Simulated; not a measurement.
# C₂H₅BFN: inputs that go wrong

Aim: try 3 inputs for C₂H₅BFN as typed, read how each ends, and find what has to change.

Computed with an electronic-structure code, Gaussian basis. Level: the settings change from run to run.

### Step 1. The geometry

An earlier PBE0-D4/def2-TZVP relaxation fixed the geometry.

SMILES `B/C=C(/N)F`, 10 atoms, charge 0, spin multiplicity 1.

Atoms are counted from 1 here; the program's logs count them from 0.

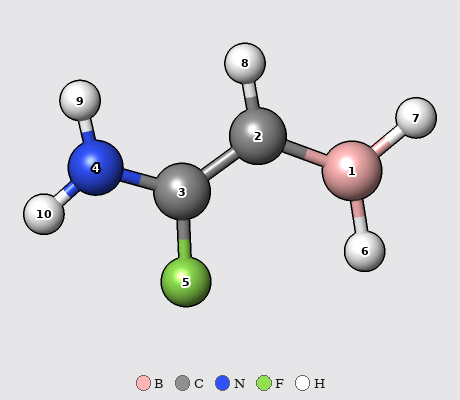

The structure; boron pink, carbon grey, nitrogen blue, fluorine green, hydrogen white; atoms are numbered from 1 in the order of the file.

### Step 2. Input 1

in.yaml reads:

```yaml
crystal:
  periodic: [false, false, false]
  atoms:
    - {symbol: B, position_ang: [-1.788183, 0.199195, 0.874241]}
    - {symbol: C, position_ang: [-0.575176, -0.455381, 0.224029]}
    - {symbol: C, position_ang: [0.474803, 0.227108, -0.105749]}
    - {symbol: N, position_ang: [1.698826, -0.306252, -0.754811]}
    - {symbol: F, position_ang: [0.840510, 1.570338, 0.119482]}
    - {symbol: H, position_ang: [-1.422288, 1.392562, 1.274590]}
    - {symbol: H, position_ang: [-2.636043, -0.493572, 1.058680]}
    - {symbol: H, position_ang: [-0.598645, -1.388278, 0.074284]}
    - {symbol: H, position_ang: [1.508175, -1.340031, -1.019538]}
    - {symbol: H, position_ang: [2.453665, 0.152490, -1.303346]}
basis:
  gaussian: {orbitals: def2-SVPD}
hamiltonian: {xc: {name: r2SCAN0}, dispersion: d3bj}
accuracy: high
scf: {lower_state_search: light}
relax: {f_tol: 0.001, max_steps: 2}
```

Launch:

```bash
$ dft run in.yaml --threads 2 --pin off --events-out ev --progress --plain --max-ram 4352MiB
```

Output:

```text
Warning: the engine holds no damping parameters fitted to this dispersion correction and functional, so the run takes those fitted to r2scan0 beside the three-body term, which d3bj leaves out (hamiltonian.dispersion, under Limitations)
Functional definition: r2SCAN0
  name "r2SCAN0"
  cite "Bursch, Neugebauer, Ehlert & Grimme, J. Chem. Phys. 156, 134105 (2022) doi:10.1063/5.0086040"
  cite "Furness, Kaplan, Ning, Perdew & Sun, J. Phys. Chem. Lett. 11, 8208 (2020) doi:10.1021/acs.jpclett.0c02405"
  cite "Furness, Kaplan, Ning, Perdew & Sun, J. Phys. Chem. Lett. 11, 9248 (2020) doi:10.1021/acs.jpclett.0c03077"
  parent r2scan
  parameter a = 0.25
  parameter k0 = 0.174
  parameter k1 = 0.065
  parameter a1 = 4.9479
  exchange = (1 - a)*r2scan_x(k0 = k0, k1 = k1, a1 = a1) + a*exact_x
  correlation = r2scan_c
3178 factors; integrals over basis functions are off by at most 1.9e-9 eV
mean field evaluation 1: about -7020.5811 eV, gradient 5.1e1 eV
mean field evaluation 2: about -7019.4961 eV, gradient 5.5e1 eV
mean field evaluation 4: about -7026.3058 eV, gradient 2.3e0 eV
mean field evaluation 8: about -7026.4296 eV, gradient 3.5e-1 eV
mean field evaluation 16: about -7026.4299 eV, gradient 4.2e-5 eV
mean field -7026.42987580 eV, -258.2165352504 hartree, gradient 1.7e-8 eV, S^2 0.000000; 0 other end points of the search recorded, 0 dependent functions left out
the calculation of the forces begins
reference -7026.42987687 eV, -258.2165352899 hartree; 19, 19 occupied and 124, 124 virtual orbitals, 3178 factors
relax step   1: F+E_penalty+E_count = -7026.48257616 eV  Δ(F+E_penalty+E_count) = +0.000e0 eV  max|allowed force component| = 8.540e0 eV/Å  Δτ_max = 0.0000 Å  (32 SCF iters, accepted)
these checks for a lower state are left out or cut short: starts, cluster_reference, orbital_swaps, neighbouring_geometries, increment
3183 factors; integrals over basis functions are off by at most 3.2e-9 eV
mean field evaluation 32: about -7028.0571 eV, gradient 1.2e-8 eV
mean field -7028.05707647 eV, -258.2763337721 hartree, gradient 2.6e-8 eV, S^2 0.000000; 0 other end points of the search recorded, 0 dependent functions left out
the calculation of the forces begins
reference -7028.05707732 eV, -258.2763338033 hartree; 19, 19 occupied and 124, 124 virtual orbitals, 3183 factors
relax step   2: F+E_penalty+E_count = -7028.10962238 eV  Δ(F+E_penalty+E_count) = -1.627e0 eV  max|allowed force component| = 3.768e0 eV/Å  Δτ_max = 0.1996 Å  (48 SCF iters, accepted)
Error: geometry relaxation did not converge after 2 steps: max|allowed force component| = 3.77e0 eV/Å (threshold 1.0e-3). Raise `relax.max_steps` over both its present limit and 2, loosen `relax.f_tol`, or start from a geometry closer to equilibrium. Where this run's directory can be resumed (`checkpoint.write`), a resume goes on for up to `relax.max_steps` more
```

It took 54 s on 2 threads of Intel Xeon Platinum 8259CL at 2.50GHz, shared host; peak memory 0.77 GiB.

Diagnosis: The run did not converge. The relaxation is allowed too few steps for its threshold. The start was also shaken off the relaxed geometry, so there is far to go. Its coordinates are also moved off the relaxed structure. Fix: raise relax.max_steps.

### Step 3. Input 2

in.yaml reads:

```yaml
crystal:
  periodic: [false, false, false]
  atoms:
    - {symbol: B, position_ang: [-1.659379, 0.269407, 0.897084]}
    - {symbol: C, position_ang: [-0.543431, -0.409388, 0.161613]}
    - {symbol: C, position_ang: [0.602694, 0.217023, -0.205022]}
    - {symbol: N, position_ang: [1.664502, -0.303594, -0.840344]}
    - {symbol: F, position_ang: [0.813463, 1.497638, 0.062382]}
    - {symbol: H, position_ang: [-1.584365, 1.424745, 1.201733]}
    - {symbol: H, position_ang: [-2.646133, -0.345674, 1.187356]}
    - {symbol: H, position_ang: [-0.590023, -1.457343, -0.123536]}
    - {symbol: H, position_ang: [1.622805, -1.243946, -1.185379]}
    - {symbol: H, position_ang: [2.402867, 0.300032, -1.152887]}
basis:
  gaussian: {orbitals: cc-pVTZ}
hamiltonian: {xc: {name: HF}}
correlation: {active_space: {window: {electrons: 40, orbitals: 30}}}
scf: {lower_state_search: off}
```

Same command.

Output:

```text
Functional definition: HF
  name "HF"
  cite "Fock, Z. Phys. 61, 126 (1930) doi:10.1007/BF01340294"
  parent pbe
  exchange = exact_x
  correlation = 0
these checks for a lower state are left out or cut short: stability, starts, cluster_reference, orbital_swaps, neighbouring_geometries, increment
1282 factors; integrals over basis functions are off by at most 1.1e-3 eV
mean field evaluation 1: about -6997.4362 eV, gradient 3.9e1 eV
mean field evaluation 2: about -6997.6630 eV, gradient 3.9e1 eV
mean field evaluation 4: about -7001.2244 eV, gradient 3.8e0 eV
mean field evaluation 8: about -7001.2839 eV, gradient 3.4e-1 eV
mean field -7001.28504727 eV, -257.2924798457 hartree, gradient 8.8e-6 eV, S^2 0.000000; 0 other end points of the search recorded, 0 dependent functions left out
reference -7001.28504727 eV, -257.2924798457 hartree; 19, 19 occupied and 201, 201 virtual orbitals, 1282 factors
Error: 40 electrons in 30 orbitals form no window around the highest filled level of the reference
```

Run time: 3.7 s. Hardware: 2 threads of Intel Xeon Platinum 8259CL at 2.50GHz, shared host; peak memory 0.47 GiB.

What is wrong: The run stopped with an error. The active space doesn't fit the electrons. To mend it, choose a window whose electrons and orbitals fit the reference.

### Step 4. Input 3

in.yaml reads:

```yaml
crystal:
  periodic: [false, false, false]
  atoms:
    - {symbol: B, position_ang: [-1.659379, 0.269407, 0.897084]}
    - {symbol: C, position_ang: [-0.543431, -0.409388, 0.161613]}
    - {symbol: C, position_ang: [0.602694, 0.217023, -0.205022]}
    - {symbol: N, position_ang: [1.664502, -0.303594, -0.840344]}
    - {symbol: F, position_ang: [0.813463, 1.497638, 0.062382]}
    - {symbol: H, position_ang: [-1.584365, 1.424745, 1.201733]}
    - {symbol: H, position_ang: [-2.646133, -0.345674, 1.187356]}
    - {symbol: H, position_ang: [-0.590023, -1.457343, -0.123536]}
    - {symbol: H, position_ang: [1.622805, -1.243946, -1.185379]}
    - {symbol: H, position_ang: [2.402867, 0.300032, -1.152887]}
basis:
  gaussian: {orbitals: def2-SVP, final_grid: {core_spheres: 1, valence_spheres: 1, degree: 3}}
hamiltonian: {xc: {name: wB97M-V}}
accuracy: high
```

Same command.

Output (excerpt; [...] marks lines left out):

```text
Functional definition: wB97M-V
  name "wB97M-V"
  cite "Mardirossian & Head-Gordon, J. Chem. Phys. 144, 214110 (2016) doi:10.1063/1.4952647"
  cite "Becke, J. Chem. Phys. 107, 8554 (1997) doi:10.1063/1.475007"
  cite "Vydrov & Van Voorhis, J. Chem. Phys. 133, 244103 (2010) doi:10.1063/1.3521275"
  # Of w^i u^j: cxij and so on, Table III.
[...]
  gx(w, u) = 1 - cx + cx01*u + cx10*w
  gss(w, u) = css00 + css04*u^4 + css10*w + css20*w^2 + css43*w^4*u^3
  gos(w, u) = cos00 + cos10*w + (cos20 + cos21*u)*w^2 + (cos60 + cos61*u)*w^6
[...]
      + integral(e_c_pw_mod_opposite_spin*gos(b97_w_opposite, b97_u_opposite)) + vv10(b, c)
2283 factors; integrals over basis functions are off by at most 3.5e-9 eV
374 factors; integrals over basis functions are off by at most 2.3e-9 eV
[...]
mean field -7006.66704884 eV, -257.4902647554 hartree, gradient 8.7e-8 eV, S^2 0.000000; 0 other end points of the search recorded, 0 dependent functions left out
reference -7006.66706879 eV, -257.4902654886 hartree; 19, 19 occupied and 76, 76 virtual orbitals, 2283 factors
Total energy: -7006.66706879 eV, -257.4902654886 hartree
```

Wall time 76 s (2 threads of Intel Xeon Platinum 8259CL at 2.50GHz, shared host); peak memory 0.39 GiB.

**Diagnosis.** It ended without an error, which proves nothing about the input. The integration grid is far too coarse. Its energy carries the error of the grid. Cure: drop final_grid and take the default grid.

### Step 5. Summary

```csv
input,level,ended,cause,time
1,r2SCAN0/def2-SVPD,not converged,the relaxation is allowed too few steps for its threshold,54 s
2,HF/cc-pVTZ,stopped by an error,the active space doesn't fit the electrons,3.7 s
3,wB97M-V/def2-SVP,converged,the integration grid is far too coarse,76 s
```

**Reading.** 1 not converged, 1 stopped by an error, 1 converged. The dangerous case is the input that converges on a wrong geometry, charge, spin, basis or grid: often only a look at the input shows it.
